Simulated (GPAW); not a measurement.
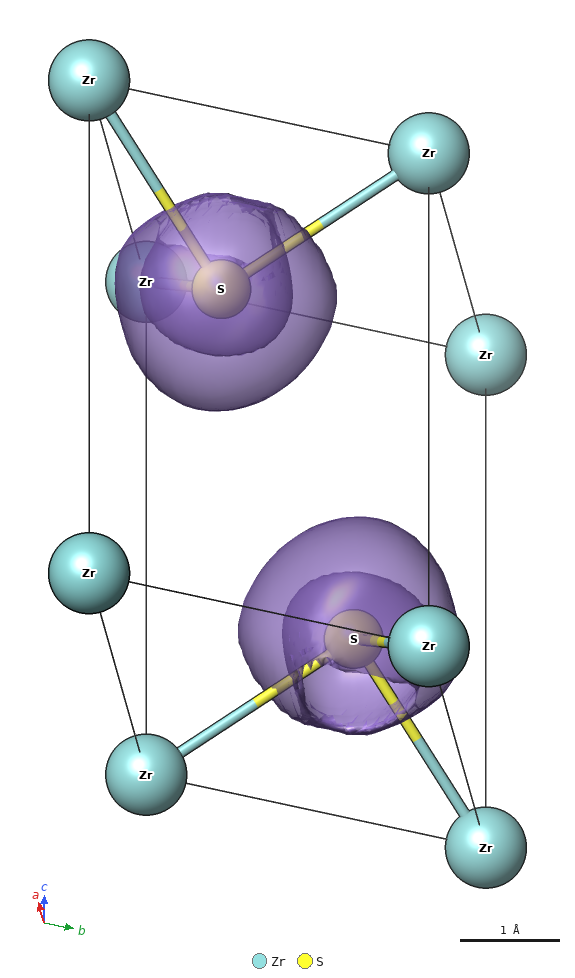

*ZrS2. Isosurface of the ELF at 0.8 (purple), seen at an oblique angle. Only the valence region is drawn (cores and ρ < 0.01 e/Å³ removed). Sticks mark near contacts.*

Space group P-3m1; a structure from a database of computed crystals, not necessarily the ambient phase.

Theory: Kohn-Sham DFT of a periodic cell, PBE, GPAW PAW data sets (gpaw-data 1.2.1) (GPAW).

In a PAW calculation such maps are meaningful between the atoms, not at the nuclei.

**Describe the localisation domains.**

At this value the surface marks out two regions wrapped around S (the valence shell of each), counted in one cell of 3 atoms. Regions shared between cells count once. Along the contacts the grid gives the following. Zr–S (2.57 Å): the ELF peaks at about 0.85 in the valence shell of S, 0.9 Å from its nucleus, and is about 0.40 at the midpoint.

Run time: the PBE single point behind this (3 atoms in its input) took 43 s (wall time) on one thread of Arm Neoverse V1. The host was shared with other jobs.
